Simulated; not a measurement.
# Magnetic order in a calculation of Ca₂RuO₄

Ca₂RuO₄, orthorhombic, space group Pbca (No. 61). Collinear spins, PBEsol+U. Red arrows stand for moments up, blue ones for moments down; the arrows' direction in space is only a way to draw them. Other atoms are drawn small. Thin lines mark a cell that repeats in the calculation.

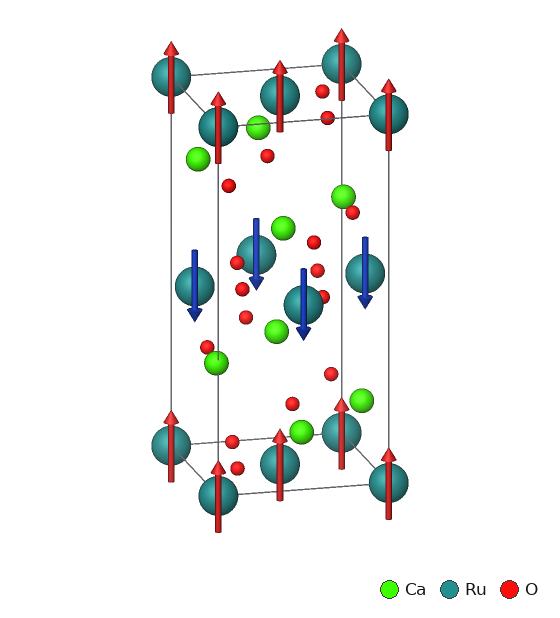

The Ru atoms carry 1.07 μB each, as the program attributes them to the atoms. Weaker moments, up to 0.12 μB on O, have no arrow. Counted once each, as many moments point up as down, so the order is antiferromagnetic; the picture shows some atoms more than once. Seen from any one Ru atom, all four Ru at 3.89 Å are parallel; both Ru at 5.39 Å are parallel; both Ru at 5.60 Å are parallel; all four Ru at 6.47 Å are antiparallel. Whether this order is the lowest in energy takes runs of other orders to tell.

Run time: 4.5 s on 1 × NVIDIA GB200 (shared by up to 2 runs) with 32 threads of Arm Neoverse V2, shared host (SCF, PBEsol+U, spin-polarised, Ca2RuO4, 28 atoms, k-mesh 4×4×2, cutoff 420 eV).
